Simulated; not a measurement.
## Run report: Cu3Br4 (charge −1), single-point calculation

System: Cu3Br4, charge −1.
Method: RKS B3LYP5/def2-mTZVPP.

The geometry comes from this level: PBE-D4/def2-SVPD.

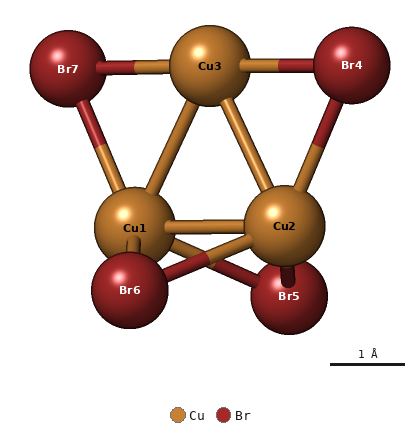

*The structure (ball-and-stick view, seen at a tilt; atoms are numbered from 1 in the order of the input). Sticks mark near contacts.*

Bond lengths as drawn: Br–Cu 2.34 to 2.48 Å and Cu–Cu 2.47 to 2.53 Å.

Input file
```yaml
crystal:
  periodic: [false, false, false]
  atoms:
    - {symbol: Cu, position_ang: [1.061998, 0.925997, 0.073075]}
    - {symbol: Cu, position_ang: [-0.203743, -0.826410, -1.125220]}
    - {symbol: Cu, position_ang: [-0.958884, -0.114065, 1.179625]}
    - {symbol: Br, position_ang: [-2.150650, -1.772906, 0.030044]}
    - {symbol: Br, position_ang: [2.142993, -1.248277, -0.438989]}
    - {symbol: Br, position_ang: [-0.142825, 1.486476, -2.022084]}
    - {symbol: Br, position_ang: [0.251100, 1.549194, 2.303550]}
basis:
  gaussian: {orbitals: def2-mTZVPP}
total_charge: -1
hamiltonian: {xc: {name: B3LYP5}}
```

Machine: 4 threads of Arm Neoverse V1, 23 GiB of memory available, shared host.

Launch command:
```bash
dft run in.yaml --threads 4 --pin off --events-out ev --progress --plain --max-ram 4787MiB
```

The program's output
```
Functional definition: B3LYP5
  name "B3LYP5"
  cite "Stephens, Devlin, Chabalowski & Frisch, J. Phys. Chem. 98, 11623 (1994) doi:10.1021/j100096a001"
  cite "Becke, Phys. Rev. A 38, 3098 (1988) doi:10.1103/PhysRevA.38.3098"
  cite "Lee, Yang & Parr, Phys. Rev. B 37, 785 (1988) doi:10.1103/PhysRevB.37.785"
  cite "Vosko, Wilk & Nusair, Can. J. Phys. 58, 1200 (1980) doi:10.1139/p80-159"
  parameter a0 = 0.2
  parameter ax = 0.72
  parameter ac = 0.81
  exchange = (1 - a0 - ax)*slater_x + ax*b88_x + a0*exact_x
  correlation = (1 - ac)*vwn5_c + ac*lyp_c
2377 factors; integrals over basis functions are off by at most 2.1e-4 eV
mean field evaluation 1: about -414101.3539 eV, gradient 1.9e1 eV
mean field evaluation 2: about -414101.2678 eV, gradient 2.7e1 eV
mean field evaluation 4: about -414101.9194 eV, gradient 4.3e0 eV
mean field evaluation 8: about -414102.0925 eV, gradient 5.6e-1 eV
mean field evaluation 16: about -414102.0934 eV, gradient 2.4e-4 eV
mean field -414102.09342383 eV, -15217.9712448455 hartree, gradient 7.7e-5 eV, S^2 0.000000; 0 other end points of the search recorded, 0 dependent functions left out
reference -414102.09370675 eV, -15217.9712552426 hartree; 114, 114 occupied and 129, 129 virtual orbitals, 2377 factors
Total energy: -414102.09370675 eV, -15217.9712552426 hartree
```

Results in brief

| quantity | value |
| --- | --- |
| outcome | converged |
| total energy | −414102.0937 eV |
| SCF solution under orbital rotations | stable |
| wall time | 17 s (CPU time 62 s) |
| peak memory | 1.3 GiB |
